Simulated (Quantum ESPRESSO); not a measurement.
# Which axis? Three views of SrFe₂As₂

SrFe₂As₂ (space group I4/mmm, No. 139); a = 3.911 Å and c = 10.979 Å. The picture shows the structure after relaxing cell and atoms with LDA in Quantum ESPRESSO.

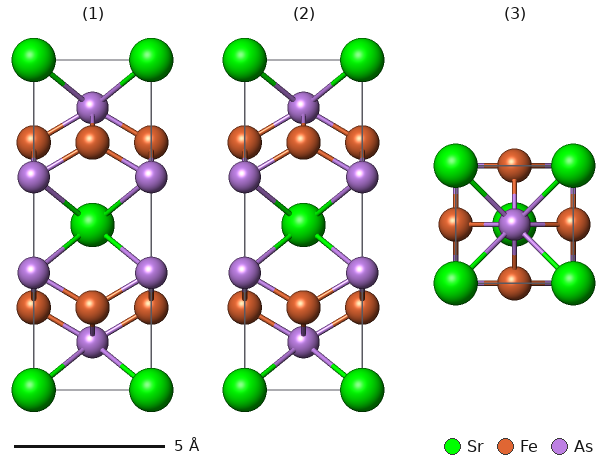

## Read from the plot

1. Which panel looks down c?

## Answers

1. Panel (3). Down c the outline of a tetragonal cell is a square, 3.91 Å on a side. The other two show rectangles of 3.91 by 10.98 Å.

Atoms that lie behind one another merge in such a view: the 27 balls drawn show at 17 places down a, 17 places down b and 9 places down c.

Cost of the run (Quantum ESPRESSO's pw.x, cell relaxation, LDA, spin-polarised, SrFe2As2, 5 atoms, k-mesh 6×6×6, cutoff 612.3 eV): 15 min of wall time on 4 MPI ranks of Intel Xeon Platinum 8488C (Sapphire Rapids), shared host.

[This study's Quantum ESPRESSO runs used version 7.5.]
